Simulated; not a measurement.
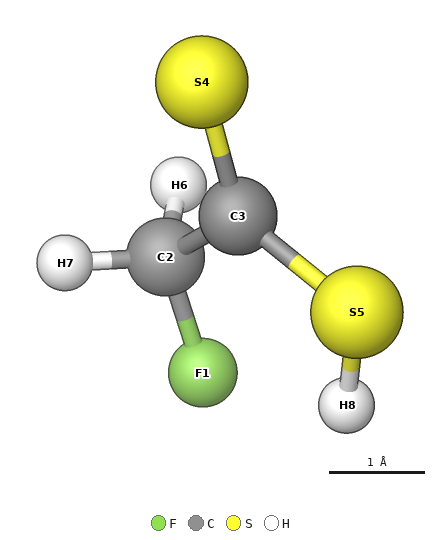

Fig. 1: The starting structure (ball-and-stick view, seen at a tilt; atoms are numbered from 1 in the order of the input). Bond lengths as drawn: C–C 1.51 Å, C–F 1.38 Å, C–H 1.09 Å, C–S 1.62 to 1.72 Å and H–S 1.35 Å.

## C2H3FS2: molecular dynamics

The run: molecular dynamics of C2H3FS2, SMILES FCC(=S)S. Method and program: RKS revPBE/6-31G*.

The geometry comes from this level: PBE0-D4/def2-TZVP. Figures and captions count atoms from 1; the log counts them from 0 in places.

Output:
```
Functional definition: revPBE
  name "revPBE"
  cite "Zhang & Yang, Phys. Rev. Lett. 80, 890 (1998) doi:10.1103/PhysRevLett.80.890"
  cite "Perdew, Burke & Ernzerhof, Phys. Rev. Lett. 77, 3865 (1996) doi:10.1103/PhysRevLett.77.3865"
  parameter kappa = 1.245
  parameter beta = 0.06672455060314922
  exchange = pbe_x(kappa = kappa, mu = beta*pi^2/3)
  correlation = pbe_c(beta = beta)
1010 factors; their error is unknown
mean field evaluation 1: about -26500.3065 eV, gradient 3.5e1 eV
mean field evaluation 2: about -26493.9716 eV, gradient 5.9e1 eV
mean field evaluation 4: about -26503.2046 eV, gradient 6.7e0 eV
mean field evaluation 8: about -26503.3677 eV, gradient 2.5e-1 eV
mean field evaluation 16: about -26503.3001 eV, gradient 2.8e-4 eV
mean field -26503.30014746 eV, -973.9783158370 hartree, gradient 1.0e-5 eV, S^2 0.000000; 0 other end points of the search recorded, 0 dependent functions left out
the calculation of the forces begins
reference -26503.30018181 eV, -973.9783170993 hartree; 28, 28 occupied and 61, 61 virtual orbitals, 1010 factors
md step     0: t =     0.00 fs  T =  1000.0 K  F+E_penalty+E_count = -26503.30014746 eV  E_kin = 0.775560 eV  conserved = -26502.52458746 eV  (29 SCF iters)
these checks for a lower state are left out or cut short: starts, cluster_reference, orbital_swaps, neighbouring_geometries, increment
1010 factors; their error is unknown
mean field -26503.26111089 eV, -973.9768812696 hartree, gradient 1.3e-5 eV, S^2 0.000000; 0 other end points of the search recorded, 0 dependent functions left out
the calculation of the forces begins
reference -26503.26114514 eV, -973.9768825284 hartree; 28, 28 occupied and 61, 61 virtual orbitals, 1010 factors
md step     1: t =     0.50 fs  T =   950.0 K  F+E_penalty+E_count = -26503.26111089 eV  E_kin = 0.736783 eV  conserved = -26502.52432809 eV  (33 SCF iters)
[... from here on the SCF iterations and repeated set-up lines of each step are left out, up to the last step ...]
md step     2: t =     1.00 fs  T =   846.8 K  F+E_penalty+E_count = -26503.17946470 eV  E_kin = 0.656745 eV  conserved = -26502.52271932 eV  (33 SCF iters)
md step     3: t =     1.50 fs  T =   724.8 K  F+E_penalty+E_count = -26503.08232118 eV  E_kin = 0.562098 eV  conserved = -26502.52022290 eV  (33 SCF iters)
md step     4: t =     2.00 fs  T =   632.0 K  F+E_penalty+E_count = -26503.00857179 eV  E_kin = 0.490182 eV  conserved = -26502.51838966 eV  (33 SCF iters)
md step     5: t =     2.50 fs  T =   602.5 K  F+E_penalty+E_count = -26502.98589202 eV  E_kin = 0.467243 eV  conserved = -26502.51864859 eV  (33 SCF iters)
md step     6: t =     3.00 fs  T =   631.6 K  F+E_penalty+E_count = -26503.01054488 eV  E_kin = 0.489830 eV  conserved = -26502.52071439 eV  (33 SCF iters)
md step     7: t =     3.50 fs  T =   681.3 K  F+E_penalty+E_count = -26503.05133804 eV  E_kin = 0.528420 eV  conserved = -26502.52291801 eV  (33 SCF iters)
md step     8: t =     4.00 fs  T =   708.4 K  F+E_penalty+E_count = -26503.07336819 eV  E_kin = 0.549408 eV  conserved = -26502.52396006 eV  (33 SCF iters)
md step     9: t =     4.50 fs  T =   688.6 K  F+E_penalty+E_count = -26503.05775458 eV  E_kin = 0.534041 eV  conserved = -26502.52371313 eV  (33 SCF iters)
md step    10: t =     5.00 fs  T =   621.9 K  F+E_penalty+E_count = -26503.00501721 eV  E_kin = 0.482287 eV  conserved = -26502.52272988 eV  (33 SCF iters)
md step    11: t =     5.50 fs  T =   523.8 K  F+E_penalty+E_count = -26502.92781269 eV  E_kin = 0.406231 eV  conserved = -26502.52158192 eV  (33 SCF iters)
md step    12: t =     6.00 fs  T =   415.0 K  F+E_penalty+E_count = -26502.84245100 eV  E_kin = 0.321850 eV  conserved = -26502.52060107 eV  (33 SCF iters)
md step    13: t =     6.50 fs  T =   314.1 K  F+E_penalty+E_count = -26502.76352658 eV  E_kin = 0.243621 eV  conserved = -26502.51990601 eV  (33 SCF iters)
md step    14: t =     7.00 fs  T =   234.9 K  F+E_penalty+E_count = -26502.70170889 eV  E_kin = 0.182211 eV  conserved = -26502.51949782 eV  (33 SCF iters)
md step    15: t =     7.50 fs  T =   185.8 K  F+E_penalty+E_count = -26502.66342129 eV  E_kin = 0.144088 eV  conserved = -26502.51933363 eV  (33 SCF iters)
md step    16: t =     8.00 fs  T =   170.1 K  F+E_penalty+E_count = -26502.65131809 eV  E_kin = 0.131953 eV  conserved = -26502.51936526 eV  (34 SCF iters)
md step    17: t =     8.50 fs  T =   187.5 K  F+E_penalty+E_count = -26502.66494291 eV  E_kin = 0.145386 eV  conserved = -26502.51955716 eV  (31 SCF iters)
md step    18: t =     9.00 fs  T =   233.9 K  F+E_penalty+E_count = -26502.70127067 eV  E_kin = 0.181378 eV  conserved = -26502.51989263 eV  (33 SCF iters)
md step    19: t =     9.50 fs  T =   302.5 K  F+E_penalty+E_count = -26502.75500235 eV  E_kin = 0.234623 eV  conserved = -26502.52037923 eV  (34 SCF iters)
md step    20: t =    10.00 fs  T =   383.6 K  F+E_penalty+E_count = -26502.81855953 eV  E_kin = 0.297520 eV  conserved = -26502.52103992 eV  (33 SCF iters)
md step    21: t =    10.50 fs  T =   464.2 K  F+E_penalty+E_count = -26502.88191300 eV  E_kin = 0.360030 eV  conserved = -26502.52188303 eV  (33 SCF iters)
md step    22: t =    11.00 fs  T =   528.6 K  F+E_penalty+E_count = -26502.93276205 eV  E_kin = 0.409938 eV  conserved = -26502.52282418 eV  (33 SCF iters)
md step    23: t =    11.50 fs  T =   560.4 K  F+E_penalty+E_count = -26502.95822607 eV  E_kin = 0.434654 eV  conserved = -26502.52357185 eV  (33 SCF iters)
md step    24: t =    12.00 fs  T =   549.3 K  F+E_penalty+E_count = -26502.94957706 eV  E_kin = 0.425991 eV  conserved = -26502.52358651 eV  (33 SCF iters)
md step    25: t =    12.50 fs  T =   500.0 K  F+E_penalty+E_count = -26502.91013674 eV  E_kin = 0.387770 eV  conserved = -26502.52236632 eV  (33 SCF iters)
md step    26: t =    13.00 fs  T =   440.3 K  F+E_penalty+E_count = -26502.86165109 eV  E_kin = 0.341506 eV  conserved = -26502.52014475 eV  (33 SCF iters)
md step    27: t =    13.50 fs  T =   413.8 K  F+E_penalty+E_count = -26502.83928339 eV  E_kin = 0.320959 eV  conserved = -26502.51832481 eV  (33 SCF iters)
md step    28: t =    14.00 fs  T =   453.9 K  F+E_penalty+E_count = -26502.87052475 eV  E_kin = 0.352039 eV  conserved = -26502.51848540 eV  (33 SCF iters)
md step    29: t =    14.50 fs  T =   557.4 K  F+E_penalty+E_count = -26502.95288352 eV  E_kin = 0.432266 eV  conserved = -26502.52061730 eV  (34 SCF iters)
these checks for a lower state are left out or cut short: starts, cluster_reference, orbital_swaps, neighbouring_geometries, increment
1010 factors; their error is unknown
mean field -26503.05408916 eV, -973.9692733614 hartree, gradient 1.4e-5 eV, S^2 0.000000; 0 other end points of the search recorded, 0 dependent functions left out
the calculation of the forces begins
reference -26503.05412378 eV, -973.9692746335 hartree; 28, 28 occupied and 61, 61 virtual orbitals, 1010 factors
1010 factors; their error is unknown
mean field evaluation 256: about -26502.9593 eV, gradient 6.6e0 eV
mean field -26503.05408916 eV, -973.9692733614 hartree, gradient 2.2e-5 eV, S^2 0.000000; 1 other end points of the search recorded, 0 dependent functions left out
the calculation of the forces begins
reference -26503.05412378 eV, -973.9692746335 hartree; 28, 28 occupied and 61, 61 virtual orbitals, 1010 factors
md step    30: t =    15.00 fs  T =   684.7 K  F+E_penalty+E_count = -26503.05408916 eV  E_kin = 0.530991 eV  conserved = -26502.52309796 eV  (30 SCF iters)
```

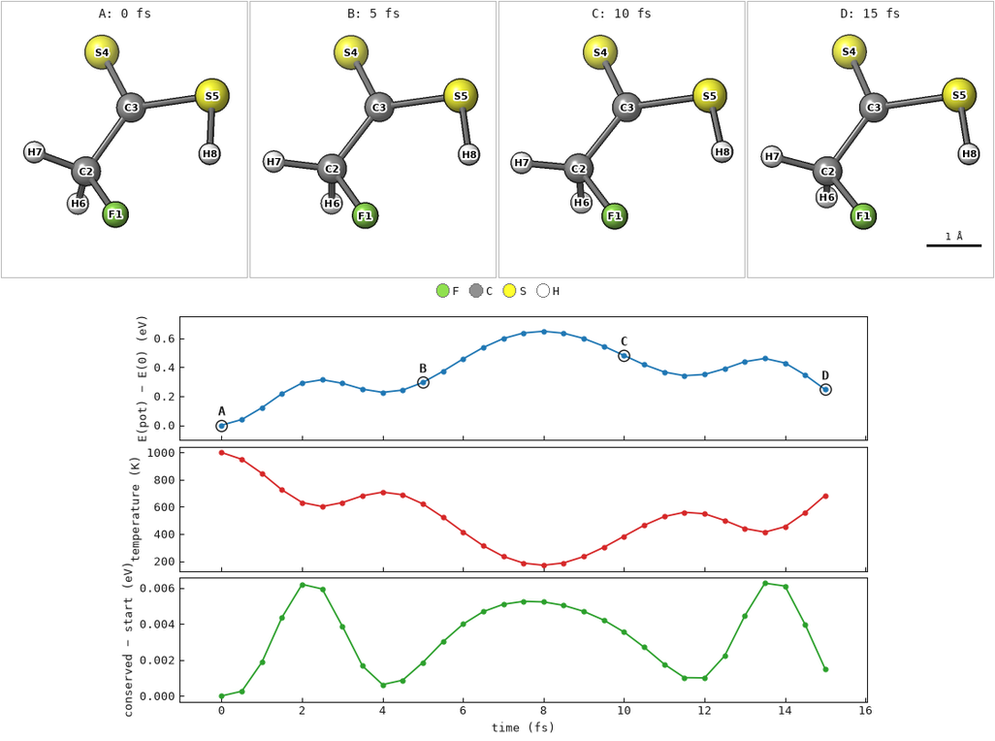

Fig. 2: Frames of the molecular dynamics (ball-and-stick, seen at a tilt) above the curves, on which the letters mark them. The trajectory kept here has 31 frames over 15 fs. The temperature starts at 1000 K, ranges from 170 to 1000 K and averages 413 K over the second half. The potential energy ends 0.246 eV above its first value. The conserved quantity stays within 0.0063 eV. After an unweighted best fit of the last frame on the first, the root-mean-square displacement is 0.13 Å, and H8 has moved furthest (0.22 Å).

```
Total energy: -26503.05412378 eV, -973.9692746335 hartree
Atom 0 at     0.162063    -0.265779     1.620215 Å, force     0.986127     0.188404    -0.521272 eV/Å
Atom 1 at     0.768784     0.239178     0.422374 Å, force    -0.939971    -2.538663     0.464345 eV/Å
Atom 2 at    -0.143033    -0.008920    -0.755050 Å, force    -0.325453    -0.025423    -0.939019 eV/Å
Atom 3 at     0.231031     0.643096    -2.241841 Å, force     0.134709    -0.283733     0.233236 eV/Å
Atom 4 at    -1.708656    -0.809409    -0.586039 Å, force    -0.062879    -0.062583    -0.068154 eV/Å
Atom 5 at     0.755691     1.269383     0.463525 Å, force     0.339589     2.915802     0.628722 eV/Å
Atom 6 at     1.816385    -0.108735     0.257364 Å, force    -0.514976    -0.258589     0.223134 eV/Å
Atom 7 at    -1.822408    -1.047475     0.756552 Å, force     0.382853     0.064785    -0.020993 eV/Å
Dipole moment:     0.064137    -0.057950     0.455255 e Å
```

Trajectory as extended XYZ (Å, eV, eV/Å), 12 of the 31 frames kept, from step=0 to step=30:
```
8
Properties=species:S:1:pos:R:3:forces:R:3 step=0 time_fs=0.0 energy=-26503.30015 temperature=1000.0
F     0.1947   -0.2844    1.5888   -0.3000  -0.3625   0.8354
C     0.6782    0.2600    0.4175    0.2003   0.1114   0.0027
C    -0.2129    0.0435   -0.7796    0.0664  -0.0330   0.2992
S     0.2543    0.6222   -2.2230    0.3814   0.4757  -1.1890
S    -1.6951   -0.8047   -0.5764   -0.8850  -0.4196  -0.2651
H     0.8011    1.3357    0.5650    0.1030   0.4283   0.0081
H     1.6525   -0.1873    0.2077    0.4064  -0.1180  -0.1194
H    -1.5807   -1.0421    0.7443    0.0275  -0.0824   0.4279
8
Properties=species:S:1:pos:R:3:forces:R:3 step=3 time_fs=1.5 energy=-26503.08232 temperature=724.8
F     0.1886   -0.2814    1.5943   -0.0477  -0.3330   0.3865
C     0.6945    0.2549    0.4044   -0.6741  -3.1078   0.2175
C    -0.2113    0.0437   -0.7841    0.3376  -0.4019   0.7084
S     0.2510    0.6227   -2.2203    0.4122   0.5884  -1.4807
S    -1.6931   -0.8037   -0.5773   -1.0193  -0.5028  -0.0222
H     0.7652    1.2481    0.5513    0.3423   4.1822   0.5216
H     1.6986   -0.1265    0.2511    0.4683  -0.4946  -0.3531
H    -1.6456   -1.0612    0.7607    0.1807   0.0696   0.0220
8
Properties=species:S:1:pos:R:3:forces:R:3 step=5 time_fs=2.5 energy=-26502.98589 temperature=602.5
F     0.1845   -0.2796    1.5982    0.1302  -0.3183   0.0914
C     0.7048    0.2489    0.3959   -0.7009  -3.4926   0.5489
C    -0.2099    0.0434   -0.7864    0.5053  -0.6069   0.9234
S     0.2489    0.6232   -2.2190    0.4187   0.6430  -1.6393
S    -1.6921   -0.8032   -0.5778   -1.1113  -0.5652   0.1811
H     0.7451    1.2336    0.5476    0.2786   4.7290   0.5943
H     1.7348   -0.0915    0.2761    0.1996  -0.5591  -0.4234
H    -1.6869   -1.0733    0.7725    0.2796   0.1701  -0.2764
8
Properties=species:S:1:pos:R:3:forces:R:3 step=8 time_fs=4.0 energy=-26503.07337 temperature=708.4
F     0.1784   -0.2772    1.6041    0.4039  -0.2964  -0.3388
C     0.7194    0.2352    0.3841   -0.4119  -0.2116   1.6060
C    -0.2071    0.0421   -0.7885    0.7165  -0.8066   1.1394
S     0.2459    0.6244   -2.2181    0.4079   0.6769  -1.7990
S    -1.6913   -0.8027   -0.5786   -1.2388  -0.6327   0.3812
H     0.7195    1.2889    0.5515    0.1831   1.4906   0.0618
H     1.7913   -0.0487    0.3060   -0.4793  -0.5038  -0.4606
H    -1.7435   -1.0882    0.7846    0.4186   0.2835  -0.5899
8
Properties=species:S:1:pos:R:3:forces:R:3 step=11 time_fs=5.5 energy=-26502.92781 temperature=523.8
F     0.1729   -0.2752    1.6097    0.6704  -0.2433  -0.7268
C     0.7331    0.2209    0.3751   -0.3688   2.6259   2.4842
C    -0.2029    0.0394   -0.7885    0.8728  -0.8556   1.2224
S     0.2433    0.6260   -2.2183    0.3760   0.6471  -1.8329
S    -1.6913   -0.8027   -0.5791   -1.3114  -0.6400   0.3615
H     0.6983    1.3775    0.5569    0.2969  -1.4264  -0.3985
H     1.8376   -0.0168    0.3260   -1.0631  -0.4377  -0.4656
H    -1.7912   -1.0972    0.7844    0.5272   0.3300  -0.6443
8
Properties=species:S:1:pos:R:3:forces:R:3 step=14 time_fs=7.0 energy=-26502.70171 temperature=234.9
F     0.1680   -0.2734    1.6145    0.8918  -0.1771  -1.0006
C     0.7461    0.2112    0.3706   -0.6852   3.6963   2.8615
C    -0.1972    0.0351   -0.7863    0.9534  -0.8117   1.1477
S     0.2409    0.6280   -2.2198    0.3285   0.5633  -1.7199
S    -1.6923   -0.8031   -0.5794   -1.2894  -0.5697   0.0973
H     0.6834    1.4384    0.5542    0.4225  -2.5470  -0.5190
H     1.8618    0.0055    0.3359   -1.2082  -0.4569  -0.4491
H    -1.8276   -1.0991    0.7708    0.5866   0.3029  -0.4179
8
Properties=species:S:1:pos:R:3:forces:R:3 step=16 time_fs=8.0 energy=-26502.65132 temperature=170.1
F     0.1654   -0.2724    1.6170    1.0005  -0.1395  -1.0966
C     0.7541    0.2084    0.3705   -1.1019   3.8859   2.8930
C    -0.1925    0.0314   -0.7837    0.9535  -0.7643   1.0040
S     0.2394    0.6296   -2.2214    0.2910   0.4847  -1.5654
S    -1.6934   -0.8036   -0.5795   -1.2121  -0.4800  -0.1967
H     0.6784    1.4499    0.5464    0.4756  -2.7082  -0.4821
H     1.8636    0.0150    0.3372   -1.0002  -0.5262  -0.4246
H    -1.8450   -1.0967    0.7565    0.5936   0.2476  -0.1316
8
Properties=species:S:1:pos:R:3:forces:R:3 step=19 time_fs=9.5 energy=-26502.75500 temperature=302.5
F     0.1624   -0.2709    1.6198    1.0998  -0.0929  -1.1127
C     0.7643    0.2099    0.3745   -1.9339   3.6014   2.6770
C    -0.1839    0.0248   -0.7784    0.8572  -0.6933   0.6589
S     0.2374    0.6323   -2.2247    0.2328   0.3438  -1.2355
S    -1.6957   -0.8046   -0.5798   -1.0094  -0.3038  -0.7126
H     0.6794    1.4193    0.5264    0.4969  -2.2851  -0.2979
H     1.8499    0.0194    0.3316   -0.3031  -0.7016  -0.3734
H    -1.8604   -1.0889    0.7336    0.5597   0.1315   0.3962
8
Properties=species:S:1:pos:R:3:forces:R:3 step=22 time_fs=11.0 energy=-26502.93276 temperature=528.6
F     0.1606   -0.2695    1.6213    1.1284  -0.0352  -1.0110
C     0.7711    0.2177    0.3834   -2.5513   2.0403   2.1578
C    -0.1738    0.0169   -0.7719    0.6342  -0.6212   0.1978
S     0.2355    0.6351   -2.2289    0.1817   0.1863  -0.8258
S    -1.6987   -0.8058   -0.5807   -0.7452  -0.1377  -1.0757
H     0.6910    1.3416    0.5003    0.4078  -0.5740   0.0709
H     1.8298    0.0086    0.3179    0.4419  -0.8881  -0.3108
H    -1.8638   -1.0783    0.7191    0.5024   0.0297   0.7968
8
Properties=species:S:1:pos:R:3:forces:R:3 step=25 time_fs=12.5 energy=-26502.91014 temperature=500.0
F     0.1601   -0.2682    1.6217    1.1065   0.0612  -0.8548
C     0.7734    0.2289    0.3961   -2.2957  -1.6470   1.3881
C    -0.1626    0.0079   -0.7650    0.3033  -0.4972  -0.2958
S     0.2337    0.6381   -2.2336    0.1474   0.0172  -0.3908
S    -1.7022   -0.8071   -0.5822   -0.4784  -0.0500  -1.0096
H     0.7112    1.2548    0.4759    0.2137   3.0068   0.5669
H     1.8180   -0.0210    0.2977    0.5451  -0.8900  -0.1939
H    -1.8564   -1.0669    0.7211    0.4580  -0.0011   0.7898
8
Properties=species:S:1:pos:R:3:forces:R:3 step=27 time_fs=13.5 energy=-26502.83928 temperature=413.8
F     0.1605   -0.2673    1.6214    1.0729   0.1325  -0.7379
C     0.7725    0.2352    0.4061   -1.7524  -3.8190   0.9216
C    -0.1548    0.0013   -0.7606    0.0522  -0.3504  -0.5909
S     0.2326    0.6401   -2.2368    0.1357  -0.1018  -0.1181
S    -1.7047   -0.8080   -0.5836   -0.3110  -0.0409  -0.7090
H     0.7275    1.2274    0.4657    0.1803   4.8730   0.7501
H     1.8167   -0.0514    0.2817    0.1876  -0.7115  -0.0538
H    -1.8459   -1.0593    0.7319    0.4348   0.0181   0.5379
8
Properties=species:S:1:pos:R:3:forces:R:3 step=30 time_fs=15.0 energy=-26503.05409 temperature=684.7
F     0.1621   -0.2658    1.6202    0.9861   0.1884  -0.5213
C     0.7688    0.2392    0.4224   -0.9400  -2.5387   0.4643
C    -0.1430   -0.0089   -0.7550   -0.3255  -0.0254  -0.9390
S     0.2310    0.6431   -2.2418    0.1347  -0.2837   0.2332
S    -1.7087   -0.8094   -0.5860   -0.0629  -0.0626  -0.0682
H     0.7557    1.2694    0.4635    0.3396   2.9158   0.6287
H     1.8164   -0.1087    0.2574   -0.5150  -0.2586   0.2231
H    -1.8224   -1.0475    0.7566    0.3829   0.0648  -0.0210
```

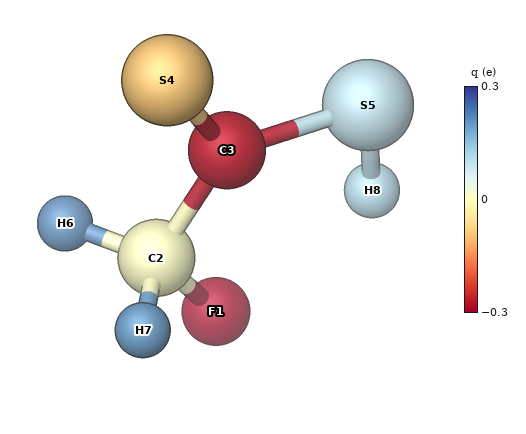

Fig. 3: Mulliken charges, as the colour of each atom (ball-and-stick view, seen at a tilt; atoms are numbered from 1 in the order of the input). By element: F −0.29, C −0.27 to 0.00, S −0.08 to +0.10 and H +0.13 to +0.22 e.

The run was set up as follows.

The input:
```yaml
crystal:
  periodic: [false, false, false]
  atoms:
    - {symbol: F, position_ang: [0.194699, -0.284423, 1.588757]}
    - {symbol: C, position_ang: [0.678163, 0.260047, 0.417541]}
    - {symbol: C, position_ang: [-0.212921, 0.043481, -0.779568]}
    - {symbol: S, position_ang: [0.254348, 0.622210, -2.223047]}
    - {symbol: S, position_ang: [-1.695053, -0.804708, -0.576438]}
    - {symbol: H, position_ang: [0.801102, 1.335671, 0.564961]}
    - {symbol: H, position_ang: [1.652455, -0.187308, 0.207715]}
    - {symbol: H, position_ang: [-1.580693, -1.042070, 0.744279]}
basis:
  gaussian: {orbitals: "6-31G*"}
hamiltonian: {xc: {name: revPBE}}
md: {timestep: 0.5 fs, n_steps: 30, ensemble: nve, temperature: 1000, initial_velocities: maxwell_boltzmann, seed: 887}
```

Launched with:
```bash
dft run in.yaml --threads 2 --pin off --events-out ev --progress --plain --max-ram 4352MiB
```

Summary:

| quantity | value |
| --- | --- |
| outcome | finished |
| mean temperature over the second half | 413 K |
| trajectory | 30 steps, 15 fs |
| ensemble | nve |
| temperature in the input | 1000 K |
| time step | 0.5 fs |
| potential energy (last step) | −26503.0541 eV |
| SCF solution under orbital rotations (last step) | stable |
| largest force (length of the vector) (last step) | 3.002 eV/Å |
| dipole moment (last step) | 2.23 D |
| hardware | 2 threads of Arm Neoverse V2, 23 GiB of memory available, shared host |
| wall time | 46 s (CPU time 88 s) |
| peak memory | 0.44 GiB |

Remarks:

So short a trajectory is not equilibrated.
